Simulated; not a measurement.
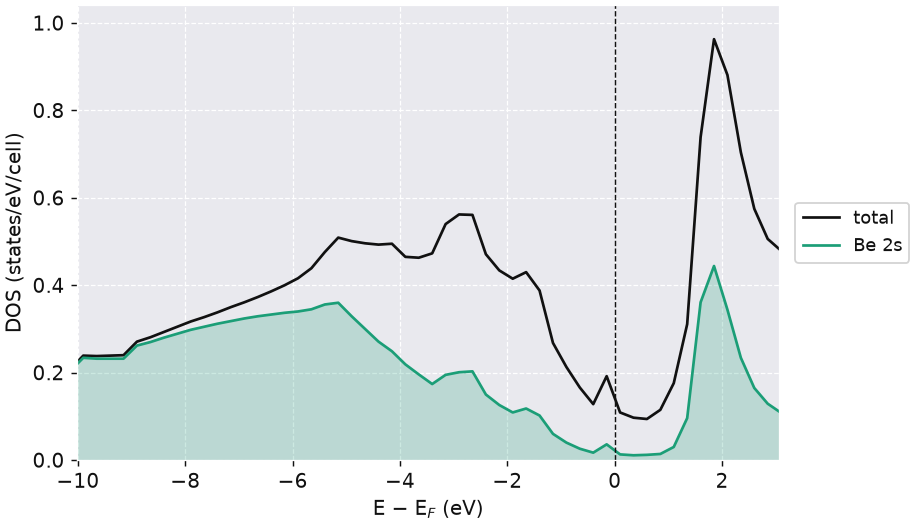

Density of states. Energies are counted from the Fermi level. The partial curves are projected on Löwdin-orthogonalised atomic shells; they sum to less than the total at higher energies, where shells without a projector contribute.

The input:

```
crystal:
  lattice:
    - [2.306166, 0.0, 0.0]
    - [-1.153083, 1.997202, 0.0]
    - [0.0, 0.0, 3.605194]
  atoms:
    - { symbol: Be, position: [0.33333, 0.66667, 0.25] }
    - { symbol: Be, position: [0.66666, 0.33333, 0.75] }
  symmetry: { tolerance: 0.0003 }
kpoints:
  mp_grid: { grid: [17, 17, 9], shift: [0, 0, 0] }
  band_path:
    path:
      - [0.0, 0.0, 0.0]
      - [0.5, 0.0, 0.0]
      - [0.33333333, 0.33333333, 0.0]
      - [0.0, 0.0, 0.0]
      - [0.0, 0.0, 0.5]
      - [0.5, 0.0, 0.5]
      - [0.33333333, 0.33333333, 0.5]
      - [0.0, 0.0, 0.5]
      - [0.5, 0.0, 0.5]
      - [0.5, 0.0, 0.0]
      - [0.33333333, 0.33333333, 0.5]
    npoints: 6
magnetization:
  spin_polarized: false
scf:
  occupations: { method: fermi_dirac }
  lower_state_search: "off"
  max_iter: 200
hamiltonian:
  pseudopotentials: { kind: paw }
  xc: r2scan
basis:
  ecutwfc: 500
  fft_grid_basis: typed
output:
  forces: true
  stress: true
  eigenvalues: true
  bader: true
  populations: true
  elf: true
  write_potential: true
  volumetric_format: npy
  dos:
    e_range: [-12, 8]
    de: 0.05
    projected: { site_lists: { Be: [Be] } }
checkpoint:
  read: saved_state
```

Metal or insulator, and how many states lie at the Fermi level?

It is a metal. The density of states at the Fermi level is about 0.15 per eV and cell (mean within 0.25 eV), or 0.075 per atom.

The cell is at −5 GPa in this functional.

Timing: the run behind this (2 atoms in its input) took 36 s of wall time on one thread (processor not recorded). The program was a development build.
